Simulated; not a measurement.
# C9H10O2: a spread of methods and bases

Aim: run C9H10O2 under a spread of inputs, and see what each costs and gives.

Method: the settings change from run to run; program: unnamed code, Gaussian basis.

## Step 1: The relaxed structure

The structure was relaxed beforehand with PBE0-D4 in a triple-zeta def2 set.

21 atoms, charge 0, spin multiplicity 1.

Atoms are counted from 1 here; the program's logs count them from 0.

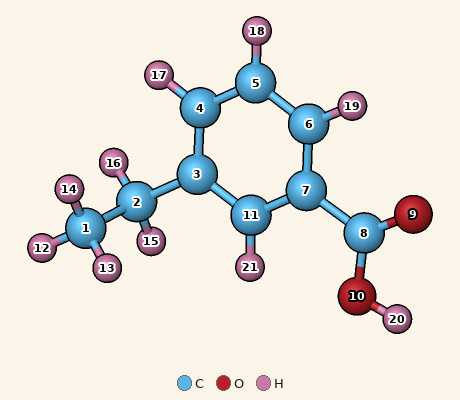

The geometry (carbon blue, oxygen red, hydrogen pink); atoms are numbered from 1 in the order of the file.

As a file:

```mol
C9H10O2
  3D, bonds by distance, orders not assigned

 21 21  0  0  0  0  0  0  0  0999 V2000
   -1.2045    0.3148   -2.6872 C   0  0
   -1.4893    0.9459   -1.3281 C   0  0
   -0.8124    0.2108   -0.2082 C   0  0
   -1.4449   -0.8467    0.4391 C   0  0
   -0.8074   -1.5586    1.4452 C   0  0
    0.4799   -1.2233    1.8216 C   0  0
    1.1259   -0.1683    1.1857 C   0  0
    2.5014    0.1628    1.6184 C   0  0
    3.1088   -0.4157    2.4821 O   0  0
    3.0354    1.1972    0.9427 O   0  0
    0.4802    0.5413    0.1788 C   0  0
   -1.7047    0.8641   -3.4881 H   0  0
   -0.1323    0.3092   -2.8967 H   0  0
   -1.5517   -0.7208   -2.7169 H   0  0
   -1.1559    1.9877   -1.3320 H   0  0
   -2.5689    0.9628   -1.1516 H   0  0
   -2.4572   -1.1137    0.1517 H   0  0
   -1.3212   -2.3754    1.9385 H   0  0
    1.0014   -1.7589    2.6050 H   0  0
    3.9232    1.3210    1.3046 H   0  0
    0.9943    1.3637   -0.3046 H   0  0
  1  2  8  0
  2  3  8  0
  3  4  8  0
  4  5  8  0
  5  6  8  0
  6  7  8  0
  7  8  8  0
  8  9  8  0
  8 10  8  0
  7 11  8  0
  1 12  8  0
  1 13  8  0
  1 14  8  0
  2 15  8  0
  2 16  8  0
  4 17  8  0
  5 18  8  0
  6 19  8  0
 10 20  8  0
 11 21  8  0
  3 11  8  0
M  END
```

## Step 2: MP2/def2-TZVP

Set apart from the defaults: relativity set to scalar, correlated electrons set to outside_noble_gas.

in.yaml reads:

```yaml
crystal:
  periodic: [false, false, false]
  atoms:
    - {symbol: C, position_ang: [-1.204518, 0.314769, -2.687210]}
    - {symbol: C, position_ang: [-1.489326, 0.945887, -1.328072]}
    - {symbol: C, position_ang: [-0.812352, 0.210814, -0.208189]}
    - {symbol: C, position_ang: [-1.444859, -0.846723, 0.439118]}
    - {symbol: C, position_ang: [-0.807447, -1.558575, 1.445171]}
    - {symbol: C, position_ang: [0.479905, -1.223252, 1.821640]}
    - {symbol: C, position_ang: [1.125901, -0.168300, 1.185702]}
    - {symbol: C, position_ang: [2.501434, 0.162785, 1.618374]}
    - {symbol: O, position_ang: [3.108808, -0.415652, 2.482112]}
    - {symbol: O, position_ang: [3.035352, 1.197242, 0.942672]}
    - {symbol: C, position_ang: [0.480191, 0.541348, 0.178848]}
    - {symbol: H, position_ang: [-1.704712, 0.864061, -3.488095]}
    - {symbol: H, position_ang: [-0.132287, 0.309239, -2.896723]}
    - {symbol: H, position_ang: [-1.551688, -0.720789, -2.716878]}
    - {symbol: H, position_ang: [-1.155891, 1.987666, -1.332008]}
    - {symbol: H, position_ang: [-2.568851, 0.962821, -1.151625]}
    - {symbol: H, position_ang: [-2.457222, -1.113698, 0.151718]}
    - {symbol: H, position_ang: [-1.321234, -2.375421, 1.938500]}
    - {symbol: H, position_ang: [1.001368, -1.758940, 2.604956]}
    - {symbol: H, position_ang: [3.923155, 1.321029, 1.304617]}
    - {symbol: H, position_ang: [0.994271, 1.363687, -0.304619]}
basis:
  gaussian: {orbitals: def2-TZVP}
hamiltonian: {xc: {name: HF}, pseudopotentials: {relativity: scalar}}
correlation: {method: mp2, electrons: outside_noble_gas}
output: {forces: true}
```

Launch:

```bash
dft run in.yaml --threads 4 --pin off --events-out ev --progress --plain --max-ram 66560MiB --backend cuda --devices 0, --max-vram 37GiB
```

The program printed, shortened:

```text
Functional definition: HF
  name "HF"
  cite "Fock, Z. Phys. 61, 126 (1930) doi:10.1007/BF01340294"
  parent pbe
[...]
2703 factors; integrals over basis functions are off by at most 1.2e-3 eV
[...]
mean field -13518.84147634 eV, -496.8082608558 hartree, gradient 2.1e-6 eV, S^2 0.000000; 0 other end points of the search recorded, 0 dependent functions left out; unrestricted orbitals would lower it
11 core orbitals not correlated: weight in the atoms' cores, before any rotation towards them, 1.000 or more for the frozen orbitals, at most 0.000 for the correlated occupied ones
reference -13518.84147634 eV, -496.8082608558 hartree; 29, 29 occupied and 361, 361 virtual orbitals, 2703 factors
second order -51.11574419 eV of doubles, -0.00000000 eV of singles
[...]
Total energy: -13569.95722054 eV, -498.6867298073 hartree
Relativity: scalar
Atom 0 at    -1.204518     0.314769    -2.687210 Å, force     0.056163    -0.099088    -0.110336 eV/Å
Atom 1 at    -1.489326     0.945887    -1.328072 Å, force    -0.094384     0.139421     0.048868 eV/Å
Atom 2 at    -0.812352     0.210814    -0.208189 Å, force    -0.085606     0.063936    -0.137185 eV/Å
Atom 3 at    -1.444859    -0.846723     0.439118 Å, force    -0.331885    -0.082361    -0.116135 eV/Å
Atom 4 at    -0.807447    -1.558575     1.445171 Å, force    -0.143532    -0.197285     0.100455 eV/Å
Atom 5 at     0.479905    -1.223252     1.821640 Å, force     0.223548    -0.130479     0.244333 eV/Å
Atom 6 at     1.125901    -0.168300     1.185702 Å, force     0.068424     0.047079    -0.023064 eV/Å
Atom 7 at     2.501434     0.162785     1.618374 Å, force    -0.209117     0.078903    -0.183417 eV/Å
Atom 8 at     3.108808    -0.415652     2.482112 Å, force     0.306486    -0.388920     0.527562 eV/Å
Atom 9 at     3.035352     1.197242     0.942672 Å, force    -0.218428     0.316771    -0.411039 eV/Å
Atom 10 at     0.480191     0.541348     0.178848 Å, force     0.193106     0.257283    -0.149119 eV/Å
Atom 11 at    -1.704712     0.864061    -3.488095 Å, force     0.011914    -0.012647     0.021589 eV/Å
Atom 12 at    -0.132287     0.309239    -2.896723 Å, force    -0.025307     0.010439     0.021499 eV/Å
Atom 13 at    -1.551688    -0.720789    -2.716878 Å, force     0.002003     0.030517     0.018128 eV/Å
Atom 14 at    -1.155891     1.987666    -1.332008 Å, force     0.010774    -0.015071     0.005265 eV/Å
Atom 15 at    -2.568851     0.962821    -1.151625 Å, force     0.013157    -0.012782     0.004979 eV/Å
Atom 16 at    -2.457222    -1.113698     0.151718 Å, force    -0.026011    -0.002531    -0.005881 eV/Å
Atom 17 at    -1.321234    -2.375421     1.938500 Å, force    -0.004659    -0.007072     0.005229 eV/Å
Atom 18 at     1.001368    -1.758940     2.604956 Å, force     0.000225    -0.019333     0.018683 eV/Å
Atom 19 at     3.923155     1.321029     1.304617 Å, force     0.240353    -0.007782     0.137386 eV/Å
Atom 20 at     0.994271     1.363687    -0.304619 Å, force     0.012777     0.031001    -0.017801 eV/Å
Dipole moment:    -0.293763     0.163278    -0.336883 e Å
```

Run time: 12 s. Hardware: 1 × H100 (card shared with other runs) with 4 threads of AMD EPYC 7R13, shared host; peak host memory 1.5 GiB.

Largest force 0.724 eV/Å, dipole 2.29 D.

## Step 3: r2SCAN/6-31G

Set apart from the defaults: atoms shaken by 0.03 Å, density fitting with cc-pVTZ-jkfit, high accuracy.

in.yaml reads:

```yaml
crystal:
  periodic: [false, false, false]
  atoms:
    - {symbol: C, position_ang: [-1.203714, 0.342114, -2.681916]}
    - {symbol: C, position_ang: [-1.494468, 0.905029, -1.361873]}
    - {symbol: C, position_ang: [-0.829339, 0.213798, -0.158679]}
    - {symbol: C, position_ang: [-1.444357, -0.859861, 0.417470]}
    - {symbol: C, position_ang: [-0.748763, -1.570661, 1.458240]}
    - {symbol: C, position_ang: [0.474837, -1.165454, 1.841519]}
    - {symbol: C, position_ang: [1.120074, -0.188073, 1.212803]}
    - {symbol: C, position_ang: [2.482762, 0.177605, 1.607821]}
    - {symbol: O, position_ang: [3.102106, -0.413923, 2.545805]}
    - {symbol: O, position_ang: [3.037459, 1.161254, 0.986532]}
    - {symbol: C, position_ang: [0.508498, 0.532421, 0.143071]}
    - {symbol: H, position_ang: [-1.716145, 0.909968, -3.508380]}
    - {symbol: H, position_ang: [-0.131644, 0.322665, -2.947244]}
    - {symbol: H, position_ang: [-1.580213, -0.724792, -2.725064]}
    - {symbol: H, position_ang: [-1.156581, 2.010505, -1.373980]}
    - {symbol: H, position_ang: [-2.578767, 0.910724, -1.155471]}
    - {symbol: H, position_ang: [-2.466521, -1.124854, 0.145223]}
    - {symbol: H, position_ang: [-1.370828, -2.326109, 1.947258]}
    - {symbol: H, position_ang: [0.994830, -1.756219, 2.584769]}
    - {symbol: H, position_ang: [3.922099, 1.311424, 1.283803]}
    - {symbol: H, position_ang: [0.988355, 1.326078, -0.279606]}
basis:
  gaussian: {orbitals: 6-31G, fitting: {mean_field: cc-pVTZ-jkfit}}
hamiltonian: {xc: {name: r2SCAN}}
accuracy: high
```

Launch:

```bash
dft run in.yaml --threads 4 --pin off --events-out ev --progress --plain --max-ram 66560MiB --backend cpu
```

The program printed:

```text
Functional definition: r2SCAN
  name "r2SCAN"
  cite "Furness, Kaplan, Ning, Perdew & Sun, J. Phys. Chem. Lett. 11, 8208 (2020) doi:10.1021/acs.jpclett.0c02405"
  cite "Furness, Kaplan, Ning, Perdew & Sun, J. Phys. Chem. Lett. 11, 9248 (2020) doi:10.1021/acs.jpclett.0c03077"
  parent r2scan
  parameter k0 = 0.174
  parameter k1 = 0.065
  parameter a1 = 4.9479
  exchange = r2scan_x(k0 = k0, k1 = k1, a1 = a1)
  correlation = r2scan_c
1169 factors; integrals over basis functions are off by at most 2.8e-3 eV
mean field evaluation 1: about -13564.9681 eV, gradient 7.7e1 eV
mean field evaluation 2: about -13546.4520 eV, gradient 1.2e2 eV
mean field evaluation 4: about -13578.3814 eV, gradient 7.7e0 eV
mean field evaluation 8: about -13578.4980 eV, gradient 1.6e-1 eV
mean field evaluation 16: about -13578.5134 eV, gradient 1.6e-4 eV
mean field -13578.51337848 eV, -499.0011628121 hartree, gradient 4.6e-8 eV, S^2 0.000000; 0 other end points of the search recorded, 0 dependent functions left out
reference -13578.51337920 eV, -499.0011628386 hartree; 40, 40 occupied and 79, 79 virtual orbitals, 1169 factors
Total energy: -13578.51337920 eV, -499.0011628386 hartree
```

Wall time 8 s (4 threads of AMD EPYC 7R13, shared host); peak memory 1.1 GiB.

## Step 4: wPBEh/6-31G*

Set apart from the defaults: coordinates scaled by 1.05, finite nuclei, relativity set to scalar.

in.yaml reads:

```yaml
crystal:
  periodic: [false, false, false]
  atoms:
    - {symbol: C, position_ang: [-1.264744, 0.330508, -2.821570]}
    - {symbol: C, position_ang: [-1.563792, 0.993181, -1.394476]}
    - {symbol: C, position_ang: [-0.852969, 0.221354, -0.218598]}
    - {symbol: C, position_ang: [-1.517102, -0.889059, 0.461074]}
    - {symbol: C, position_ang: [-0.847819, -1.636504, 1.517430]}
    - {symbol: C, position_ang: [0.503900, -1.284415, 1.912722]}
    - {symbol: C, position_ang: [1.182196, -0.176715, 1.244987]}
    - {symbol: C, position_ang: [2.626506, 0.170925, 1.699293]}
    - {symbol: O, position_ang: [3.264249, -0.436435, 2.606218]}
    - {symbol: O, position_ang: [3.187119, 1.257104, 0.989806]}
    - {symbol: C, position_ang: [0.504200, 0.568416, 0.187791]}
    - {symbol: H, position_ang: [-1.789948, 0.907264, -3.662500]}
    - {symbol: H, position_ang: [-0.138901, 0.324701, -3.041559]}
    - {symbol: H, position_ang: [-1.629273, -0.756829, -2.852722]}
    - {symbol: H, position_ang: [-1.213686, 2.087050, -1.398609]}
    - {symbol: H, position_ang: [-2.697294, 1.010962, -1.209207]}
    - {symbol: H, position_ang: [-2.580083, -1.169383, 0.159304]}
    - {symbol: H, position_ang: [-1.387295, -2.494192, 2.035425]}
    - {symbol: H, position_ang: [1.051437, -1.846887, 2.735204]}
    - {symbol: H, position_ang: [4.119312, 1.387080, 1.369848]}
    - {symbol: H, position_ang: [1.043984, 1.431871, -0.319850]}
basis:
  gaussian: {orbitals: "6-31G*", nuclear_model: gaussian}
hamiltonian: {xc: {name: wPBEh}, pseudopotentials: {relativity: scalar}}
output: {forces: true}
```

The command is unchanged.

The program printed, shortened:

```text
Functional definition: wPBEh
  name "wPBEh"
  cite "Heyd, Scuseria & Ernzerhof, J. Chem. Phys. 118, 8207 (2003) doi:10.1063/1.1564060"
  cite "Krukau, Vydrov, Izmaylov & Scuseria, J. Chem. Phys. 125, 224106 (2006) doi:10.1063/1.2404663"
  cite "Heyd & Scuseria, J. Chem. Phys. 120, 7274 (2004) doi:10.1063/1.1668634"
  cite "Ernzerhof & Perdew, J. Chem. Phys. 109, 3313 (1998) doi:10.1063/1.476928"
  cite "Perdew, Burke & Ernzerhof, Phys. Rev. Lett. 77, 3865 (1996) doi:10.1103/PhysRevLett.77.3865"
  parent pbe
[...]
1883 factors; integrals over basis functions are off by at most 7.1e-4 eV
181 factors; integrals over basis functions are off by at most 2.2e-7 eV
[...]
mean field -13581.05972937 eV, -499.0947394813 hartree, gradient 3.7e-5 eV, S^2 0.000000; 0 other end points of the search recorded, 0 dependent functions left out
[...]
Atom 11 at    -1.789948     0.907264    -3.662500 Å, force     0.688355    -0.741178     1.189468 eV/Å
Atom 12 at    -0.138901     0.324701    -3.041559 Å, force    -1.534482     0.032657     0.349977 eV/Å
Atom 13 at    -1.629273    -0.756829    -2.852722 Å, force     0.481432     1.494505     0.094460 eV/Å
Atom 14 at    -1.213686     2.087050    -1.398609 Å, force    -0.429482    -1.506223     0.001626 eV/Å
Atom 15 at    -2.697294     1.010962    -1.209207 Å, force     1.543306    -0.074374    -0.248463 eV/Å
Atom 16 at    -2.580083    -1.169383     0.159304 Å, force     1.541783     0.405760     0.435849 eV/Å
Atom 17 at    -1.387295    -2.494192     2.035425 Å, force     0.791436     1.251513    -0.755067 eV/Å
Atom 18 at     1.051437    -1.846887     2.735204 Å, force    -0.789192     0.831612    -1.206233 eV/Å
Atom 19 at     4.119312     1.387080     1.369848 Å, force    -1.743520    -0.427782    -0.538229 eV/Å
Atom 20 at     1.043984     1.431871    -0.319850 Å, force    -0.764007    -1.256882     0.746790 eV/Å
Dipole moment:    -0.340287     0.151073    -0.356989 e Å
```

Run time: 4.8 s. Hardware: 4 threads of AMD EPYC 7R13, shared host; peak memory 1.1 GiB.

Largest force 4.433 eV/Å, dipole 2.48 D.

## Step 5: SVWN5/aug-pcseg-2

This run has a grid of angular degree 47.

in.yaml reads:

```yaml
crystal:
  periodic: [false, false, false]
  atoms:
    - {symbol: C, position_ang: [-1.204518, 0.314769, -2.687210]}
    - {symbol: C, position_ang: [-1.489326, 0.945887, -1.328072]}
    - {symbol: C, position_ang: [-0.812352, 0.210814, -0.208189]}
    - {symbol: C, position_ang: [-1.444859, -0.846723, 0.439118]}
    - {symbol: C, position_ang: [-0.807447, -1.558575, 1.445171]}
    - {symbol: C, position_ang: [0.479905, -1.223252, 1.821640]}
    - {symbol: C, position_ang: [1.125901, -0.168300, 1.185702]}
    - {symbol: C, position_ang: [2.501434, 0.162785, 1.618374]}
    - {symbol: O, position_ang: [3.108808, -0.415652, 2.482112]}
    - {symbol: O, position_ang: [3.035352, 1.197242, 0.942672]}
    - {symbol: C, position_ang: [0.480191, 0.541348, 0.178848]}
    - {symbol: H, position_ang: [-1.704712, 0.864061, -3.488095]}
    - {symbol: H, position_ang: [-0.132287, 0.309239, -2.896723]}
    - {symbol: H, position_ang: [-1.551688, -0.720789, -2.716878]}
    - {symbol: H, position_ang: [-1.155891, 1.987666, -1.332008]}
    - {symbol: H, position_ang: [-2.568851, 0.962821, -1.151625]}
    - {symbol: H, position_ang: [-2.457222, -1.113698, 0.151718]}
    - {symbol: H, position_ang: [-1.321234, -2.375421, 1.938500]}
    - {symbol: H, position_ang: [1.001368, -1.758940, 2.604956]}
    - {symbol: H, position_ang: [3.923155, 1.321029, 1.304617]}
    - {symbol: H, position_ang: [0.994271, 1.363687, -0.304619]}
basis:
  gaussian: {orbitals: aug-pcseg-2, final_grid: {core_spheres: 20, valence_spheres: 16, degree: 47}}
hamiltonian: {xc: {name: SVWN5}}
```

Launch:

```bash
dft run in.yaml --threads 4 --pin off --events-out ev --progress --plain --max-ram 66560MiB --backend cuda --devices 0, --max-vram 37GiB
```

The program printed:

```text
Functional definition: SVWN5
  name "SVWN5"
  cite "Dirac, Proc. Camb. Phil. Soc. 26, 376 (1930) doi:10.1017/S0305004100016108"
  cite "Slater, Phys. Rev. 81, 385 (1951) doi:10.1103/PhysRev.81.385"
  cite "Vosko, Wilk & Nusair, Can. J. Phys. 58, 1200 (1980) doi:10.1139/p80-159"
  exchange = slater_x
  correlation = vwn5_c
2820 factors; their error is unknown
mean field evaluation 1: about -13449.4895 eV, gradient 1.2e2 eV
mean field evaluation 2: about -13366.8629 eV, gradient 2.1e2 eV
mean field evaluation 4: about -13477.2438 eV, gradient 3.5e1 eV
mean field evaluation 8: about -13480.2597 eV, gradient 8.5e-1 eV
mean field evaluation 16: about -13480.1136 eV, gradient 8.6e-3 eV
mean field -13480.11361905 eV, -495.3850383509 hartree, gradient 5.2e-5 eV, S^2 0.000000; 0 other end points of the search recorded, 6 dependent functions left out
reference -13480.11370938 eV, -495.3850416706 hartree; 40, 40 occupied and 690, 690 virtual orbitals, 2820 factors
Total energy: -13480.11370938 eV, -495.3850416706 hartree
```

Run time: 14 s. Hardware: 1 × H100 (card shared with other runs) with 4 threads of AMD EPYC 7R13, shared host; peak host memory 1.3 GiB.

## Step 6: wB97/aug-pcseg-2

Options: relativity set to none.

Edit in.yaml of step 5 so:

```diff
@@ -25,3 +25,3 @@
 basis:
-  gaussian: {orbitals: aug-pcseg-2, final_grid: {core_spheres: 20, valence_spheres: 16, degree: 47}}
-hamiltonian: {xc: {name: SVWN5}}
+  gaussian: {orbitals: aug-pcseg-2}
+hamiltonian: {xc: {name: wB97}, pseudopotentials: {relativity: none}}
```

Same command.

The program printed, shortened:

```text
Functional definition: wB97
  name "wB97"
  cite "Chai & Head-Gordon, J. Chem. Phys. 128, 084106 (2008) doi:10.1063/1.2834918"
  cite "Becke, J. Chem. Phys. 107, 8554 (1997) doi:10.1063/1.475007"
[...]
  # The coefficients of nought are those of the uniform gas.
[...]
      + integral(e_c_pw_opposite_spin*poly(b97_u_opposite, 1, cos1, cos2, cos3, cos4))
2820 factors; their error is unknown
1566 factors; integrals over basis functions are off by at most 3.7e-5 eV
[...]
mean field -13593.41403441 eV, -499.5487518175 hartree, gradient 8.4e-5 eV, S^2 0.000000; 0 other end points of the search recorded, 6 dependent functions left out
reference -13593.41400852 eV, -499.5487508663 hartree; 40, 40 occupied and 690, 690 virtual orbitals, 2820 factors
Total energy: -13593.41400852 eV, -499.5487508663 hartree
```

Run time: 15 s. Hardware: 1 × H100 (card shared with other runs) with 4 threads of AMD EPYC 7R13, shared host; peak host memory 1.4 GiB.

## Step 7: B3LYP5/def2-TZVP

Options: charge -1, multiplicity 2.

Edit in.yaml of step 6 so:

```diff
@@ -25,3 +25,5 @@
 basis:
-  gaussian: {orbitals: aug-pcseg-2}
-hamiltonian: {xc: {name: wB97}, pseudopotentials: {relativity: none}}
+  gaussian: {orbitals: def2-TZVP}
+total_charge: -1
+magnetization: {spin_polarized: true, initial_magnetization: 1}
+hamiltonian: {xc: {name: B3LYP5}}
```

The command is unchanged.

The program printed, shortened:

```text
Functional definition: B3LYP5
  name "B3LYP5"
  cite "Stephens, Devlin, Chabalowski & Frisch, J. Phys. Chem. 98, 11623 (1994) doi:10.1021/j100096a001"
  cite "Becke, Phys. Rev. A 38, 3098 (1988) doi:10.1103/PhysRevA.38.3098"
  cite "Lee, Yang & Parr, Phys. Rev. B 37, 785 (1988) doi:10.1103/PhysRevB.37.785"
  cite "Vosko, Wilk & Nusair, Can. J. Phys. 58, 1200 (1980) doi:10.1139/p80-159"
[...]
2362 factors; their error is unknown
[...]
mean field -13587.90394313 eV, -499.3462596979 hartree, gradient 2.9e-5 eV, S^2 0.758242; 3 other end points of the search recorded, 0 dependent functions left out
reference -13587.90431119 eV, -499.3462732239 hartree; 41, 40 occupied and 360, 361 virtual orbitals, 2362 factors
Total energy: -13587.90431119 eV, -499.3462732239 hartree
```

Run time: 17 s. Hardware: 1 × H100 (card shared with other runs) with 4 threads of AMD EPYC 7R13, shared host; peak host memory 1.1 GiB.

⟨S²⟩ 0.758.

[end of part 1 of 2]
